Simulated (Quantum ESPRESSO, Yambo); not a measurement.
# Excitons of CdSe (F-43m): kernels and approximations, part 3 of 4

Wanted: excitons and ε₂ of CdSe (F-43m), with cost.

Quantum ESPRESSO 7.5 and Yambo 5.3.0; PBE and many-body steps on it, plane waves. Known limits of the many-body steps: not at the basis limit; mesh may overstate the screening; no spin-orbit coupling; coarse k mesh; bindings not settled in the k mesh.

So far. Step 8 (Triplet (no exchange term)): The lowest triplet lies at 1.206 eV; without spin-orbit coupling triplets are dark, so no spectrum is read. Step 9 (Empty states on the mesh, 6×6×6 mesh, 34 bands): On this mesh the gap is 0.643 eV.

### Step 11. k mesh (6×6×6)

This step: Bethe-Salpeter equation on PBE with a scissors shift, plane waves, norm-conserving pseudopotentials.

File bse6.in:

```
optics
bss
bse
em1s
dipoles
rim_cut
RandQpts= 1000000
RandGvec= 1 RL
Chimod= "HARTREE"
BSKmod= "SEX"
BSEmod= "resonant"
BSSmod= "d"
BSENGexx= 20 Ry
BSENGBlk= 4 Ry
% BSEQptR
 1 | 1 |
%
% BSEBands
 20 | 23 |
%
% BEnRange
 0 | 3 | eV
%
% BDmRange
 0.1 | 0.1 | eV
%
BEnSteps= 61
% BLongDir
 1 | 0 | 0 |
%
% BndsRnXs
 14 | 34 |
%
NGsBlkXs= 4 Ry
% LongDrXs
 1 | 1 | 1 |
%
% KfnQP_E
 0.644 | 1.0 | 1.0 |
%
WRbsWF
FFTGvecs= 47 Ry
```

Command:

```console
OMP_NUM_THREADS=1 mpirun -n 4 yambo -F bse6.in -J bse6 -C bse6 > bse6.log
```

What it wrote:

```text
 Yambo, version 5.3.0

 [02] CORE Variables Setup
 =========================

  [... cell, symmetries and grids as in the set-up ...]

  [02.05] Energies & Occupations
  ==============================

  [X] === General ===
  [X] Electronic Temperature                        :  0.000000  0.000000 [eV K]
  [X] Bosonic    Temperature                        :  0.000000  0.000000 [eV K]
  [X] Finite Temperature mode                       : no
  [X] El. density                                   :  0.79478E+24 [cm-3]
  [X] Fermi Level                                   :  8.337629 [eV]

  [X] === Gaps and Widths ===
  [X] Conduction Band Min                           :  0.642753 [eV]
  [X] Valence Band Max                              :  0.000000 [eV]
  [X] Filled Bands                                  :  22
  [X] Empty Bands                                   :   23   34
  [X] Direct Gap                                    :  0.642753 [eV]
  [X] Direct Gap localized at k                     :  1
  [X] Indirect Gap                                  :  0.642753 [eV]
  [X] Indirect Gap between kpts                     :  1  1
  [X] Last valence band width                       :  2.188414 [eV]
  [X] 1st conduction band width                     :  3.840229 [eV]

 [03] Transferred momenta grid and indexing
 ==========================================

 [BZ sampling] Q-grid is User defined and/or read from the database

 IBZ Q-points                                      :  16
 BZ  Q-points                                      :  216

 K/Q-points units:
 rlu = crystal or reduced units; cc = cartesian coordinates; iku = interal k-units

 Q [ 1]         [rlu]:  0.000000  0.000000  0.000000
 Q [ 2]         [rlu]:  0.41434E-17  0.41434E-17  0.16667
[...]
Global Gauge                                     : length
  X matrix size                                    :   65
  X band range                                     :   14   34
  X e/h energy range                               : -1.000000 -1.000000 [eV]
  X Time ordering                                  : T
  X Hxc Kernel                                     : HARTREE
  X Drude frequency                                :  0.000000  0.000000
  X poles                                          :  100.0000 [o/o]
  RL vectors in the sum                            :  2109
  [r,Vnl] included                                 : yes
  Field direction                                  :  0.577350E-5  0.577350E-5  0.577350E-5
  BZ energy Double Grid                            : no
  BZ energy DbGd points                            : 0
  BZ Q point size factor                           : -1.000000
  X Optical Averaged directions                    : none

 [08] Bethe Salpeter Equation driver
 ===================================

  [08.01] Bethe Salpeter Equation @q1
  ===================================

   [08.01.01] Transition pre-analysis @q1
   ======================================

   [08.01.02] Transition Groups build-up @q1
   =========================================

   [BSK] Transition groups (total):   32
   [BSK] Size (resonant):   648
   [BSK]         (total):   648
   [BSK] N. of matrices :  1

   [08.01.03] Loading Dipoles @q1
   ==============================

   [08.01.04] Independent Particles properties @q1
   ===============================================

   ==========================================================

   [BSE] Exchange components :   561
   [BSE] Correlation components :   65  283

    [08.01.05.01] Screened interaction header I/O
    =============================================

    [08.01.05.02] Main kernel loop
    ==============================

    [08.01.05.03] Wave-Function Phases
    ==================================

    [BSE] WF phases found       :  37.30469 [o/o]

   [08.01.06] BSE solver(s) @q1
   ============================

   [08.01.07] Diago Solver @q1
   ===========================

 [11] Game Over & Game summary
```

This step gave:

- transitions in the window: 648
- direct gap of the transition levels: 1.287 eV
- lowest state: 1.185 eV
- first strong exciton (over a fiftieth of the strongest listed): 1.185 eV
- binding of the lowest state below the direct gap: 0.1022 eV
- Coulomb term of one mesh cell: 0.1242 eV

The binding is 0.82 times the screened Coulomb term of one mesh cell (0.12 eV), so it is not shown settled.

The lowest state lies at 1.185 eV, 0.102 eV under the direct gap.

### Step 12. Triplet (no exchange term)

bse7.in, as its differences from bse6.in of step 11:

```diff
@@ -12,3 +12,3 @@
 BSSmod= "d"
-BSENGexx= 20 Ry
+BSENGexx= 1 RL
 BSENGBlk= 4 Ry
```

Command:

```console
OMP_NUM_THREADS=1 mpirun -n 4 yambo -F bse7.in -J bse7,bse6_W -C bse7 > bse7.log
```

What it wrote:

```text
 Yambo, version 5.3.0

 [02] CORE Variables Setup
 =========================

  [... cell, symmetries and grids as in the set-up ...]

  [02.05] Energies & Occupations
  ==============================

  [X] === General ===
  [X] Electronic Temperature                        :  0.000000  0.000000 [eV K]
  [X] Bosonic    Temperature                        :  0.000000  0.000000 [eV K]
  [X] Finite Temperature mode                       : no
  [X] El. density                                   :  0.79478E+24 [cm-3]
[...]
18.92058  19.15099

 [06] Dipoles
 ============

  [06.01] Setup: observables and procedures
  =========================================

  [WARNING] [r,Vnl^pseudo] included in position and velocity dipoles.

  [WARNING] In case H contains other non local terms, these are neglected

 [07] Static Dielectric Matrix
 =============================

    [08.01.05.02] Main kernel loop
    ==============================

    [08.01.05.03] Wave-Function Phases
    ==================================

    [BSE] WF phases found       :  37.30469 [o/o]

   [08.01.06] BSE solver(s) @q1
   ============================

   [08.01.07] Diago Solver @q1
   ===========================

 [11] Game Over & Game summary
```

The lowest triplet lies at 1.179 eV; without spin-orbit coupling triplets are dark, so no spectrum is read.

### Step 13. Empty states on the mesh, 8×8×8 mesh, 34 bands

This step: Quantum ESPRESSO 7.5; DFT, PBE, plane waves, norm-conserving pseudopotentials.

File pw.in:

```
&control
  calculation = 'nscf'
  prefix = 'x'
  outdir = 'o'
  pseudo_dir = 'pseudo'
/
&system
  ibrav = 0
  nat = 2
  ntyp = 2
  ecutwfc = 104.0
  nbnd = 34
  force_symmorphic = .true.
/
&electrons
  conv_thr = 1e-9
  electron_maxstep = 80
  diago_full_acc = .true.
  diago_thr_init = 5e-6
/
ATOMIC_SPECIES
  Cd 112.41 Cd.upf
  Se 78.971 Se.upf
CELL_PARAMETERS angstrom
  0.0000000000 3.0250000000 3.0250000000
  3.0250000000 0.0000000000 3.0250000000
  3.0250000000 3.0250000000 0.0000000000
ATOMIC_POSITIONS crystal
  Cd 0.0000000000 0.0000000000 0.0000000000
  Se 0.7500000000 0.7500000000 0.7500000000
K_POINTS automatic
  8 8 8 0 0 0
```

Command:

```console
OMP_NUM_THREADS=1 mpirun -n 4 pw.x -nk 4 -in pw.in > pw.out
```

What it wrote:

```text
[banner, memory and clock lines left out]
Program PWSCF v.7.5 starts

     Atomic positions and unit cell read from directory:
     o/x.save/

     Message from routine setup:
     using ibrav=0 with symmetry is DISCOURAGED, use correct ibrav instead

     G-vector sticks info

     bravais-lattice index     =            0
     lattice parameter (alat)  =       8.0842  a.u.
     unit-cell volume          =     373.5964 (a.u.)^3
     number of atoms/cell      =            2
     number of atomic types    =            2
     number of electrons       =        44.00
[...]
-198.7240-138.2021-138.2021-138.2021 -93.3810 -54.4431 -54.4431 -54.4431
[...]
24.0365  29.2490

          k = 0.1768 0.1768-0.1768 (  6684 PWs)   bands (ev):

  -198.7240-138.2021-138.2021-138.2021 -93.3810 -54.4432 -54.4431 -54.4431
[...]
0.5677   0.7446   0.7446   5.6350   7.9235   7.9235  10.6689  14.3279
    14.8120  14.8120  18.4549  18.4549  18.4922  21.8388  23.9387  23.9387
    25.9937  26.5798

          k = 0.2652 0.2652-0.2652 (  6673 PWs)   bands (ev):

     [... further k-points ...]

     highest occupied, lowest unoccupied level (ev):     8.3376    8.9804

     XML data file, pseudopotentials, collected wavefunctions
```

The job ended after 12 s (4 MPI ranks; peak memory 0.3 GiB; 47 s of CPU time).

This step gave:

* gap: 0.6428 eV
* k of the valence top: 0, 0, 0
* k of the conduction bottom: 0, 0, 0
* least direct gap: 0.6428 eV
* k points computed: 29
* lowest point of the top converged band, above the valence top: 16.54 eV

On this mesh the gap is 0.643 eV.

### Step 14. Conversion and set-up

This step: Yambo 5.3.0; conversion and set-up on PBE, plane waves, norm-conserving pseudopotentials.

Command:

```console
(cd o/x.save; p2y > p2y.log; mv SAVE ../..); yambo > setup.log
```

What it wrote:

```text
 Yambo, version 5.3.0

 [02] CORE Variables Setup
 =========================

  [02.01] Unit cells
  ==================

  Cell kind             :  FCC
  Atoms in the cell     :  Cd  Se
  number of Cd atoms    :  1
  number of Se atoms    :  1

  List of atomic masses
  Mass of Cd    :  112.4100
  Mass of Se    :  78.97100

  List of atomic coordinates    : [cc]
  Cd1       :  0.000000  0.000000  0.000000  order 1
  Se1       :  8.574632  8.574632  8.574632  order 2

  Alat factors          :  5.716422  5.716422  5.716422 [a.u.]
  Direct lattice volume :  373.5964 [a.u.]
[...]
Q [ 1]         [rlu]:  0.000000  0.000000  0.000000
 Q [ 2]         [rlu]: -0.44573E-17 -0.44573E-17  0.12500
 Q [ 3]         [rlu]: -0.89146E-17 -0.89146E-17  0.25000
[...]
Q [ 8]         [rlu]: -0.64109E-17  0.12500      0.37500
 Q [ 9]         [rlu]: -0.44775E-16  0.12500      0.50000
 Q [10]         [rlu]:  0.68333E-16  0.12500     -0.37500
     [... 17 further rows ...]
 Q [28]         [rlu]:  0.125000 -0.500000 -0.375000
 Q [29]         [rlu]:  0.250000 -0.500000 -0.250000

  [03.01] X indexes
  =================

   [03.01.01] Sigma indexes
   ========================

 [06] Game Over & Game summary
```

### Step 15. k mesh (8×8×8)

This step: Bethe-Salpeter equation on PBE with a scissors shift, plane waves, norm-conserving pseudopotentials.

bse9.in, as its differences from bse7.in of step 12:

```diff
@@ -12,3 +12,3 @@
 BSSmod= "d"
-BSENGexx= 1 RL
+BSENGexx= 20 Ry
 BSENGBlk= 4 Ry
```

Command:

```console
OMP_NUM_THREADS=1 mpirun -n 4 yambo -F bse9.in -J bse9 -C bse9 > bse9.log
```

What it wrote:

```text
 Yambo, version 5.3.0

 [02] CORE Variables Setup
 =========================

  [... cell, symmetries and grids as in the set-up ...]

  [02.05] Energies & Occupations
  ==============================

  [X] === General ===
  [X] Electronic Temperature                        :  0.000000  0.000000 [eV K]
  [X] Bosonic    Temperature                        :  0.000000  0.000000 [eV K]
  [X] Finite Temperature mode                       : no
  [X] El. density                                   :  0.79478E+24 [cm-3]
[...]
[08.01.04] Independent Particles properties @q1
   ===============================================

   ==========================================================

   [BSE] Exchange components :   561
   [BSE] Correlation components :    65   385

    [08.01.05.01] Screened interaction header I/O
    =============================================

    [08.01.05.02] Main kernel loop
    ==============================

    [08.01.05.03] Wave-Function Phases
    ==================================

    [BSE] WF phases found       :  42.56466 [o/o]

   [08.01.06] BSE solver(s) @q1
   ============================

   [08.01.07] Diago Solver @q1
   ===========================

 [11] Game Over & Game summary
```

Numbers from this step:

| Item | Value |
| --- | --- |
| transitions in the window | 1536 |
| direct gap of the transition levels | 1.287 eV |
| lowest state | 1.173 eV |
| first strong exciton (over a fiftieth of the strongest listed) | 1.173 eV |
| binding of the lowest state below the direct gap | 0.1141 eV |
| Coulomb term of one mesh cell | 0.1358 eV |

The binding is 0.84 times the screened Coulomb term of one mesh cell (0.14 eV), so it is not shown settled.

The lowest state lies at 1.173 eV, 0.114 eV under the direct gap.

The ε₂ has structure finer than the step of the table below, so its rows give means over 0.2 eV, whole bins alone (the curve runs from 0 to 3 eV). Peaks (eV: height): BSE 1.15: 13.5, 2.25: 10.2; no electron-hole interaction 1.30: 12.1, 2.40: 7.03.

Field along x; broadening 0.1 eV; transition window only. Limits: finite bands, cutoff and mesh; no spin-orbit coupling; exciton not shown settled in the k mesh. The ε₂ by photon energy; means over each step:

| photon energy (eV) | BSE | no electron-hole interaction |
| --- | --- | --- |
| 0.2 | 0.218 | 0.154 |
| 0.4 | 0.316 | 0.213 |
| 0.6 | 0.524 | 0.325 |
| 0.8 | 1.13 | 0.592 |
| 1.0 | 4.37 | 1.56 |
| 1.2 | 10.8 | 7.41 |
| 1.4 | 2.89 | 6.23 |
| 1.6 | 1.13 | 1.43 |
| 1.8 | 1.00 | 0.755 |
| 2.0 | 1.91 | 0.778 |
| 2.2 | 7.32 | 1.77 |
| 2.4 | 4.37 | 5.58 |
| 2.6 | 1.91 | 2.25 |
| 2.8 | 3.78 | 1.40 |

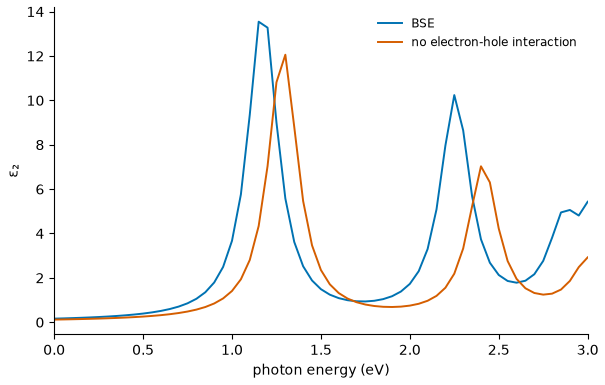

ε₂, plotted against photon energy.

### Step 16. Triplet (no exchange term)

bse10.in, as its differences from bse9.in of step 15:

```diff
@@ -12,3 +12,3 @@
 BSSmod= "d"
-BSENGexx= 20 Ry
+BSENGexx= 1 RL
 BSENGBlk= 4 Ry
```

Command:

```console
OMP_NUM_THREADS=1 mpirun -n 4 yambo -F bse10.in -J bse10,bse9_W -C bse10 > bse10.log
```

What it wrote:

```text
 Yambo, version 5.3.0

 [02] CORE Variables Setup
 =========================

  [... cell, symmetries and grids as in the set-up ...]

  [02.05] Energies & Occupations
  ==============================

  [X] === General ===
  [X] Electronic Temperature                        :  0.000000  0.000000 [eV K]
  [X] Bosonic    Temperature                        :  0.000000  0.000000 [eV K]
  [X] Finite Temperature mode                       : no
  [X] El. density                                   :  0.79478E+24 [cm-3]
[...]
18.63220  19.10841

 [06] Dipoles
 ============

  [06.01] Setup: observables and procedures
  =========================================

  [WARNING] [r,Vnl^pseudo] included in position and velocity dipoles.

  [WARNING] In case H contains other non local terms, these are neglected

 [07] Static Dielectric Matrix
 =============================

    [08.01.05.02] Main kernel loop
    ==============================

    [08.01.05.03] Wave-Function Phases
    ==================================

    [BSE] WF phases found       :  42.56466 [o/o]

   [08.01.06] BSE solver(s) @q1
   ============================

   [08.01.07] Diago Solver @q1
   ===========================

 [11] Game Over & Game summary
```

The lowest triplet lies at 1.170 eV; without spin-orbit coupling triplets are dark, so no spectrum is read.

### Step 17. Empty states on the mesh, 10×10×10 mesh, 34 bands

This step: Quantum ESPRESSO 7.5; DFT, PBE, plane waves, norm-conserving pseudopotentials.

Changes to pw.in since step 13:

```diff
@@ -31,2 +31,2 @@
 K_POINTS automatic
-  8 8 8 0 0 0
+  10 10 10 0 0 0
```

Command:

```console
OMP_NUM_THREADS=1 mpirun -n 4 pw.x -nk 4 -in pw.in > pw.out
```

What it wrote:

```text
[banner, memory and clock lines left out]
Program PWSCF v.7.5 starts

     Atomic positions and unit cell read from directory:
     o/x.save/

     Message from routine setup:
     using ibrav=0 with symmetry is DISCOURAGED, use correct ibrav instead

     G-vector sticks info

     bravais-lattice index     =            0
     lattice parameter (alat)  =       8.0842  a.u.
     unit-cell volume          =     373.5964 (a.u.)^3
     number of atoms/cell      =            2
     number of atomic types    =            2
     number of electrons       =        44.00
[...]
-198.7240-138.2021-138.2021-138.2021 -93.3810 -54.4431 -54.4430 -54.4430
[...]
23.6296  29.8892

          k = 0.1414 0.1414-0.1414 (  6687 PWs)   bands (ev):

  -198.7240-138.2021-138.2021-138.2021 -93.3810 -54.4431 -54.4431 -54.4431
[...]
0.4841   0.7422   0.7422   6.2176   8.0439   8.0439  10.4798  14.1124
    14.7071  14.7071  18.4216  18.4216  18.7498  20.8934  23.0492  23.0492
    25.4489  27.3571

          k = 0.2121 0.2121-0.2121 (  6685 PWs)   bands (ev):

     [... further k-points ...]

     highest occupied, lowest unoccupied level (ev):     8.3376    8.9804

     XML data file, pseudopotentials, collected wavefunctions
```

Elapsed: 17 s, on 4 MPI ranks; peak memory 0.3 GiB; 67 s of CPU time.

Numbers from this step:

* gap: 0.6428 eV
* k of the valence top: 0, 0, 0
* k of the conduction bottom: 0, 0, 0
* least direct gap: 0.6428 eV
* k points computed: 47
* lowest point of the top converged band, above the valence top: 16.41 eV

On this mesh the gap is 0.643 eV.

### Step 18. Conversion and set-up

This step: Yambo 5.3.0; conversion and set-up on PBE, plane waves, norm-conserving pseudopotentials.

Command:

```console
(cd o/x.save; p2y > p2y.log; mv SAVE ../..); yambo > setup.log
```

What it wrote:

```text
 Yambo, version 5.3.0

 [02] CORE Variables Setup
 =========================

  [02.01] Unit cells
  ==================

  Cell kind             :  FCC
  Atoms in the cell     :  Cd  Se
  number of Cd atoms    :  1
  number of Se atoms    :  1

  List of atomic masses
  Mass of Cd    :  112.4100
  Mass of Se    :  78.97100

  List of atomic coordinates    : [cc]
  Cd1       :  0.000000  0.000000  0.000000  order 1
  Se1       :  8.574632  8.574632  8.574632  order 2

  Alat factors          :  5.716422  5.716422  5.716422 [a.u.]
  Direct lattice volume :  373.5964 [a.u.]
[...]
Q [ 1]         [rlu]:  0.000000  0.000000  0.000000
 Q [ 2]         [rlu]: -0.49644E-17  0.19745E-17  0.10000
 Q [ 3]         [rlu]: -0.11181E-16  0.26972E-17  0.20000
[...]
Q [ 8]         [rlu]: -0.18842E-16  0.10000      0.20000
 Q [ 9]         [rlu]: -0.25058E-16  0.10000      0.30000
 Q [10]         [rlu]: -0.16413E-17  0.10000      0.40000
     [... 35 further rows ...]
 Q [46]         [rlu]:  0.200000  0.400000 -0.300000
 Q [47]         [rlu]:  0.200000 -0.500000 -0.300000

  [03.01] X indexes
  =================

   [03.01.01] Sigma indexes
   ========================

 [06] Game Over & Game summary
```

(Part 3 of 4 ends here.)

[Paths, hosts, dates, memory and timing lines, banners, echoed tables and standing remarks are left out of the program output.]

[Logs are printed without paths, hosts, clocks, repeated set-up lines and the standing remarks that a program may print on its own settings, such as how far it seeks lower states.]

[Runs of the session that timed out or met a known fault of the program may be left out.]

[Hosts, paths, dates, database ids (printed as entryN), source tags and the programs' standing remarks are cut or masked in the printed files.]
